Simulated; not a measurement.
# Molecular dynamics of C$_{4}$H$_{10}$Si (part 1 of 3)

System: C$_{4}$H$_{10}$Si.
Method: RKS revPBE/def2-SVP.

The geometry comes from this level: PBE0-D4/def2-TZVP. Figures and captions count atoms from 1; the log counts them from 0 in places.

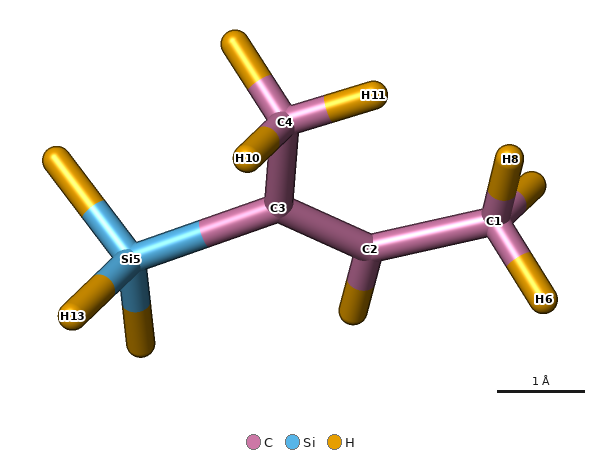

The structure as given in the input (stick view, seen at a tilt; atoms are numbered from 1 in the order of the input).

Input
```yaml
crystal:
  periodic: [false, false, false]
  atoms:
    - {symbol: C, position_ang: [-1.185660, -1.052141, 1.526079]}
    - {symbol: C, position_ang: [-0.847467, 0.079416, 0.615858]}
    - {symbol: C, position_ang: [0.177639, 0.174536, -0.239047]}
    - {symbol: C, position_ang: [1.218434, -0.885938, -0.448061]}
    - {symbol: Si, position_ang: [0.338960, 1.729835, -1.253202]}
    - {symbol: H, position_ang: [-1.201015, -0.712324, 2.566717]}
    - {symbol: H, position_ang: [-2.190566, -1.428374, 1.308893]}
    - {symbol: H, position_ang: [-0.489874, -1.887185, 1.454184]}
    - {symbol: H, position_ang: [-1.536497, 0.921182, 0.674340]}
    - {symbol: H, position_ang: [2.218197, -0.496370, -0.229669]}
    - {symbol: H, position_ang: [1.064266, -1.769799, 0.172200]}
    - {symbol: H, position_ang: [1.235994, -1.211768, -1.493282]}
    - {symbol: H, position_ang: [1.645437, 2.399581, -0.994475]}
    - {symbol: H, position_ang: [-0.765455, 2.668236, -0.920090]}
    - {symbol: H, position_ang: [0.295608, 1.420312, -2.710845]}
basis:
  gaussian: {orbitals: def2-SVP}
hamiltonian: {xc: {name: revPBE}}
md: {timestep: 0.5 fs, n_steps: 30, ensemble: nvt_nose_hoover, temperature: 500, initial_velocities: maxwell_boltzmann, seed: 680}
```

Command:
```bash
dft run in.yaml --threads 4 --pin off --events-out ev --progress --plain --max-ram 10444MiB
```

The program's output
```
Functional definition: revPBE
  name "revPBE"
  cite "Zhang & Yang, Phys. Rev. Lett. 80, 890 (1998) doi:10.1103/PhysRevLett.80.890"
  cite "Perdew, Burke & Ernzerhof, Phys. Rev. Lett. 77, 3865 (1996) doi:10.1103/PhysRevLett.77.3865"
  parameter kappa = 1.245
  parameter beta = 0.06672455060314922
  exchange = pbe_x(kappa = kappa, mu = beta*pi^2/3)
  correlation = pbe_c(beta = beta)
1408 factors; their error is unknown
mean field evaluation 1: about -12168.2923 eV, gradient 6.5e1 eV
mean field evaluation 2: about -12150.5151 eV, gradient 1.0e2 eV
mean field evaluation 4: about -12179.6149 eV, gradient 6.3e0 eV
mean field evaluation 8: about -12179.7102 eV, gradient 1.9e-1 eV
mean field evaluation 16: about -12179.6278 eV, gradient 5.1e-4 eV
mean field -12179.62782230 eV, -447.5930668214 hartree, gradient 3.6e-5 eV, S^2 0.000000; 0 other end points of the search recorded, 0 dependent functions left out
the calculation of the forces begins
reference -12179.62787204 eV, -447.5930686493 hartree; 24, 24 occupied and 100, 100 virtual orbitals, 1408 factors
md step     0: t =     0.00 fs  T =   500.0 K  F+E_penalty+E_count = -12179.62782230 eV  E_kin = 0.840190 eV  conserved = -12178.78763231 eV  (29 SCF iters)
these checks for a lower state are left out or cut short: starts, cluster_reference, orbital_swaps, neighbouring_geometries, increment
1408 factors; their error is unknown
mean field -12179.59575397 eV, -447.5918883318 hartree, gradient 1.8e-5 eV, S^2 0.000000; 0 other end points of the search recorded, 0 dependent functions left out
the calculation of the forces begins
reference -12179.59580363 eV, -447.5918901568 hartree; 24, 24 occupied and 100, 100 virtual orbitals, 1408 factors
md step     1: t =     0.50 fs  T =   481.2 K  F+E_penalty+E_count = -12179.59575397 eV  E_kin = 0.808676 eV  conserved = -12178.78707828 eV  (30 SCF iters)
[... from here on the SCF iterations and repeated set-up lines of each step are left out, up to the last step ...]
md step     2: t =     1.00 fs  T =   445.5 K  F+E_penalty+E_count = -12179.53445113 eV  E_kin = 0.748585 eV  conserved = -12178.78586792 eV  (31 SCF iters)
md step     3: t =     1.50 fs  T =   403.8 K  F+E_penalty+E_count = -12179.46301644 eV  E_kin = 0.678520 eV  conserved = -12178.78450444 eV  (32 SCF iters)
md step     4: t =     2.00 fs  T =   368.3 K  F+E_penalty+E_count = -12179.40256663 eV  E_kin = 0.618953 eV  conserved = -12178.78363244 eV  (32 SCF iters)
md step     5: t =     2.50 fs  T =   346.9 K  F+E_penalty+E_count = -12179.36658572 eV  E_kin = 0.582993 eV  conserved = -12178.78362982 eV  (32 SCF iters)
md step     6: t =     3.00 fs  T =   339.8 K  F+E_penalty+E_count = -12179.35528696 eV  E_kin = 0.570989 eV  conserved = -12178.78436083 eV  (32 SCF iters)
md step     7: t =     3.50 fs  T =   340.6 K  F+E_penalty+E_count = -12179.35750690 eV  E_kin = 0.572284 eV  conserved = -12178.78532125 eV  (32 SCF iters)
md step     8: t =     4.00 fs  T =   340.6 K  F+E_penalty+E_count = -12179.35814254 eV  E_kin = 0.572275 eV  conserved = -12178.78600962 eV  (32 SCF iters)
md step     9: t =     4.50 fs  T =   333.1 K  F+E_penalty+E_count = -12179.34579120 eV  E_kin = 0.559792 eV  conserved = -12178.78619498 eV  (32 SCF iters)
md step    10: t =     5.00 fs  T =   315.9 K  F+E_penalty+E_count = -12179.31656766 eV  E_kin = 0.530893 eV  conserved = -12178.78592991 eV  (32 SCF iters)
md step    11: t =     5.50 fs  T =   290.8 K  F+E_penalty+E_count = -12179.27366805 eV  E_kin = 0.488582 eV  conserved = -12178.78540750 eV  (32 SCF iters)
md step    12: t =     6.00 fs  T =   262.0 K  F+E_penalty+E_count = -12179.22463739 eV  E_kin = 0.440209 eV  conserved = -12178.78481909 eV  (32 SCF iters)
md step    13: t =     6.50 fs  T =   234.9 K  F+E_penalty+E_count = -12179.17846822 eV  E_kin = 0.394648 eV  conserved = -12178.78428340 eV  (32 SCF iters)
md step    14: t =     7.00 fs  T =   214.4 K  F+E_penalty+E_count = -12179.14363982 eV  E_kin = 0.360325 eV  conserved = -12178.78385284 eV  (32 SCF iters)
md step    15: t =     7.50 fs  T =   204.8 K  F+E_penalty+E_count = -12179.12710886 eV  E_kin = 0.344170 eV  conserved = -12178.78355786 eV  (32 SCF iters)
md step    16: t =     8.00 fs  T =   208.8 K  F+E_penalty+E_count = -12179.13365635 eV  E_kin = 0.350914 eV  conserved = -12178.78345067 eV  (32 SCF iters)
md step    17: t =     8.50 fs  T =   227.4 K  F+E_penalty+E_count = -12179.16497181 eV  E_kin = 0.382169 eV  conserved = -12178.78361625 eV  (32 SCF iters)
md step    18: t =     9.00 fs  T =   259.0 K  F+E_penalty+E_count = -12179.21835187 eV  E_kin = 0.435162 eV  conserved = -12178.78413269 eV  (31 SCF iters)
md step    19: t =     9.50 fs  T =   298.6 K  F+E_penalty+E_count = -12179.28565238 eV  E_kin = 0.501766 eV  conserved = -12178.78498756 eV  (32 SCF iters)
md step    20: t =    10.00 fs  T =   338.6 K  F+E_penalty+E_count = -12179.35367556 eV  E_kin = 0.568955 eV  conserved = -12178.78601392 eV  (31 SCF iters)
md step    21: t =    10.50 fs  T =   369.9 K  F+E_penalty+E_count = -12179.40690517 eV  E_kin = 0.621528 eV  conserved = -12178.78689423 eV  (31 SCF iters)
md step    22: t =    11.00 fs  T =   385.0 K  F+E_penalty+E_count = -12179.43242930 eV  E_kin = 0.646928 eV  conserved = -12178.78726468 eV  (31 SCF iters)
md step    23: t =    11.50 fs  T =   381.2 K  F+E_penalty+E_count = -12179.42541731 eV  E_kin = 0.640548 eV  conserved = -12178.78689119 eV  (31 SCF iters)
md step    24: t =    12.00 fs  T =   362.3 K  F+E_penalty+E_count = -12179.39242970 eV  E_kin = 0.608853 eV  conserved = -12178.78585613 eV  (32 SCF iters)
md step    25: t =    12.50 fs  T =   337.9 K  F+E_penalty+E_count = -12179.34988296 eV  E_kin = 0.567802 eV  conserved = -12178.78461167 eV  (32 SCF iters)
md step    26: t =    13.00 fs  T =   319.0 K  F+E_penalty+E_count = -12179.31705301 eV  E_kin = 0.536044 eV  conserved = -12178.78378412 eV  (32 SCF iters)
md step    27: t =    13.50 fs  T =   313.0 K  F+E_penalty+E_count = -12179.30665923 eV  E_kin = 0.525891 eV  conserved = -12178.78378872 eV  (32 SCF iters)
md step    28: t =    14.00 fs  T =   319.8 K  F+E_penalty+E_count = -12179.31867647 eV  E_kin = 0.537402 eV  conserved = -12178.78455028 eV  (32 SCF iters)
md step    29: t =    14.50 fs  T =   332.9 K  F+E_penalty+E_count = -12179.34139144 eV  E_kin = 0.559356 eV  conserved = -12178.78558476 eV  (32 SCF iters)
these checks for a lower state are left out or cut short: starts, cluster_reference, orbital_swaps, neighbouring_geometries, increment
1408 factors; their error is unknown
mean field -12179.35853552 eV, -447.5831707148 hartree, gradient 1.7e-5 eV, S^2 0.000000; 0 other end points of the search recorded, 0 dependent functions left out
the calculation of the forces begins
reference -12179.35858607 eV, -447.5831725724 hartree; 24, 24 occupied and 100, 100 virtual orbitals, 1408 factors
1408 factors; their error is unknown
mean field evaluation 256: about -12178.9681 eV, gradient 1.2e1 eV
mean field -12179.35853552 eV, -447.5831707147 hartree, gradient 2.6e-5 eV, S^2 0.000000; 1 other end points of the search recorded, 0 dependent functions left out
the calculation of the forces begins
reference -12179.35858607 eV, -447.5831725724 hartree; 24, 24 occupied and 100, 100 virtual orbitals, 1408 factors
md step    30: t =    15.00 fs  T =   342.8 K  F+E_penalty+E_count = -12179.35853552 eV  E_kin = 0.576019 eV  conserved = -12178.78635862 eV  (31 SCF iters)
```

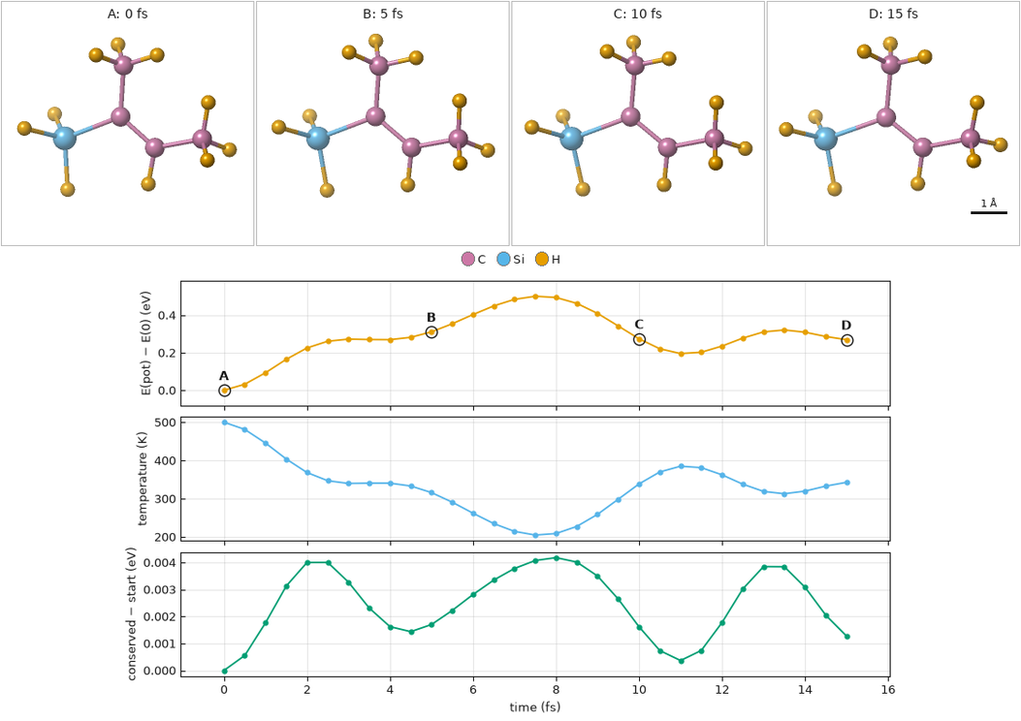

Frames of the molecular dynamics (ball-and-stick, seen at a tilt) above the curves, on which the letters mark them. The trajectory kept here has 31 frames over 15 fs. The temperature starts at 500 K, ranges from 205 to 500 K and averages 313 K over the second half. The potential energy ends 0.269 eV above its first value. The conserved quantity stays within 0.0042 eV. After an unweighted best fit of the last frame on the first, the root-mean-square displacement is 0.14 Å, and H15 has moved furthest (0.23 Å).

```
Total energy: -12179.35858607 eV, -447.5831725724 hartree
Atom 0 at    -1.185439    -1.118175     1.613915 Å, force     1.527894    -0.284455    -0.575637 eV/Å
Atom 1 at    -0.904249     0.012828     0.610867 Å, force     0.455365    -0.368976     0.046372 eV/Å
Atom 2 at     0.142801     0.179957    -0.257092 Å, force     0.763658    -0.479073     0.015323 eV/Å
Atom 3 at     1.201249    -0.937751    -0.426501 Å, force    -0.145276    -0.712658     0.752998 eV/Å
Atom 4 at     0.387310     1.824592    -1.309281 Å, force    -0.688304    -1.454003     0.590945 eV/Å
Atom 5 at    -1.206140    -0.719511     2.625100 Å, force    -0.308370     0.523087     0.721941 eV/Å
Atom 6 at    -2.120001    -1.640757     1.442573 Å, force    -0.940945    -0.142588    -0.234128 eV/Å
Atom 7 at    -0.421856    -1.948608     1.706670 Å, force    -0.214639     0.639223    -0.502284 eV/Å
Atom 8 at    -1.639186     0.819957     0.647293 Å, force    -0.387799     0.340706     0.114582 eV/Å
Atom 9 at     2.258508    -0.619573    -0.199174 Å, force    -0.406578     0.219041    -0.623971 eV/Å
Atom 10 at     1.080152    -1.780650     0.359824 Å, force    -0.204562     0.816928    -1.150225 eV/Å
Atom 11 at     1.104301    -1.376737    -1.473605 Å, force     0.408496     0.228279     0.815183 eV/Å
Atom 12 at     1.687091     2.491785    -1.016664 Å, force     0.183627     0.153400     0.095450 eV/Å
Atom 13 at    -0.810692     2.614851    -0.950011 Å, force    -0.198530     0.590090     0.105002 eV/Å
Atom 14 at     0.290631     1.555676    -2.780613 Å, force     0.155962    -0.069000    -0.171550 eV/Å
Dipole moment:     0.004097    -0.125253     0.135335 e Å
```

Trajectory as extended XYZ (Å, eV, eV/Å), 31 frames, from step=0 to step=30
```
15
Properties=species:S:1:pos:R:3:forces:R:3 step=0 time_fs=0.0 energy=-12179.62782 temperature=500.0
C    -1.1857   -1.0521    1.5261    0.0212   0.1002  -0.0761
C    -0.8475    0.0794    0.6159   -0.5965  -0.1834   0.5741
C     0.1776    0.1745   -0.2390    0.6475   0.0414  -0.5343
C     1.2184   -0.8859   -0.4481   -0.0691   0.0848   0.0077
Si    0.3390    1.7298   -1.2532    0.0249   0.1812  -0.1222
H    -1.2010   -0.7123    2.5667   -0.0385   0.1453   0.5627
H    -2.1906   -1.4284    1.3089   -0.5367  -0.2158  -0.0703
H    -0.4899   -1.8872    1.4542    0.3421  -0.4662  -0.0033
H    -1.5365    0.9212    0.6743   -0.4029   0.4488   0.0597
H     2.2182   -0.4964   -0.2297    0.5436   0.1624   0.0943
H     1.0643   -1.7698    0.1722   -0.0450  -0.4791   0.3062
H     1.2360   -1.2118   -1.4933    0.0511  -0.1953  -0.5382
H     1.6454    2.3996   -0.9945    0.3080   0.1816   0.0443
H    -0.7655    2.6682   -0.9201   -0.2424   0.2417   0.0525
H     0.2956    1.4203   -2.7108   -0.0073  -0.0474  -0.3570
15
Properties=species:S:1:pos:R:3:forces:R:3 step=1 time_fs=0.5 energy=-12179.59575 temperature=481.2
C    -1.1879   -1.0542    1.5286    0.7779   0.0056  -0.4391
C    -0.8495    0.0760    0.6185   -0.1624  -0.5199   0.3274
C     0.1776    0.1736   -0.2402    0.4721   0.1268  -0.4375
C     1.2173   -0.8849   -0.4459   -0.1296  -0.3637  -0.0475
Si    0.3415    1.7335   -1.2555   -0.1418   0.0983   0.0676
H    -1.2041   -0.7043    2.5509   -0.0003   0.2570   1.0652
H    -2.1783   -1.4258    1.3217   -1.0628  -0.4579  -0.2284
H    -0.4738   -1.8819    1.4493    0.1313  -0.3304   0.0872
H    -1.5376    0.8995    0.6767   -0.7104   0.9023   0.0565
H     2.2210   -0.4975   -0.2438    0.5392   0.1311   0.1878
H     1.0447   -1.7779    0.1769    0.1159  -0.1491   0.1226
H     1.2408   -1.2264   -1.4929   -0.0172  -0.0991  -0.3654
H     1.6469    2.3958   -0.9937    0.3488   0.2309   0.0503
H    -0.7783    2.6583   -0.9205   -0.1698   0.2389   0.0451
H     0.2891    1.4246   -2.7053    0.0091  -0.0710  -0.4918
15
Properties=species:S:1:pos:R:3:forces:R:3 step=2 time_fs=1.0 energy=-12179.53445 temperature=445.5
C    -1.1899   -1.0562    1.5311    1.4976  -0.1053  -0.7507
C    -0.8516    0.0725    0.6212    0.2371  -0.7977   0.0786
C     0.1777    0.1727   -0.2415    0.2917   0.2082  -0.3342
C     1.2161   -0.8839   -0.4438   -0.1455  -0.7933  -0.1196
Si    0.3440    1.7372   -1.2578   -0.3034   0.0305   0.2434
H    -1.2072   -0.6956    2.5376    0.0376   0.3566   1.4969
H    -2.1685   -1.4243    1.3339   -1.5345  -0.6809  -0.3673
H    -0.4573   -1.8774    1.4447   -0.0980  -0.1823   0.1814
H    -1.5405    0.8800    0.6791   -0.9785   1.2945   0.0497
H     2.2250   -0.4983   -0.2575    0.4859   0.0837   0.2680
H     1.0254   -1.7864    0.1818    0.2813   0.1703  -0.0561
H     1.2456   -1.2413   -1.4934   -0.0849   0.0077  -0.1701
H     1.6492    2.3925   -0.9928    0.3743   0.2713   0.0531
H    -0.7915    2.6489   -0.9207   -0.0856   0.2273   0.0345
H     0.2827    1.4287   -2.7008    0.0250  -0.0906  -0.6076
15
Properties=species:S:1:pos:R:3:forces:R:3 step=3 time_fs=1.5 energy=-12179.46302 temperature=403.8
C    -1.1916   -1.0583    1.5334    2.0826  -0.2172  -0.9633
C    -0.8536    0.0688    0.6239    0.5482  -0.9616  -0.1630
C     0.1778    0.1719   -0.2428    0.1133   0.2847  -0.2295
C     1.2148   -0.8831   -0.4417   -0.1142  -1.1744  -0.2063
Si    0.3465    1.7409   -1.2601   -0.4549  -0.0253   0.3978
H    -1.2102   -0.6860    2.5279    0.0731   0.4194   1.7962
H    -2.1624   -1.4245    1.3453   -1.8741  -0.8536  -0.4699
H    -0.4411   -1.8733    1.4405   -0.3251  -0.0432   0.2748
H    -1.5456    0.8636    0.6817   -1.1586   1.5696   0.0365
H     2.2302   -0.4989   -0.2705    0.3872   0.0231   0.3356
H     1.0068   -1.7945    0.1866    0.4423   0.4539  -0.2132
H     1.2502   -1.2562   -1.4943   -0.1503   0.1184   0.0278
H     1.6524    2.3899   -0.9917    0.3823   0.3014   0.0521
H    -0.8049    2.6401   -0.9209    0.0070   0.2096   0.0215
H     0.2763    1.4325   -2.6979    0.0412  -0.1048  -0.6971
```

Time and hardware: the run behind this (15 atoms in its input) needed 22 s of wall time on 4 threads of Intel Xeon Platinum 8488C. The host was shared, and the program was a development build.
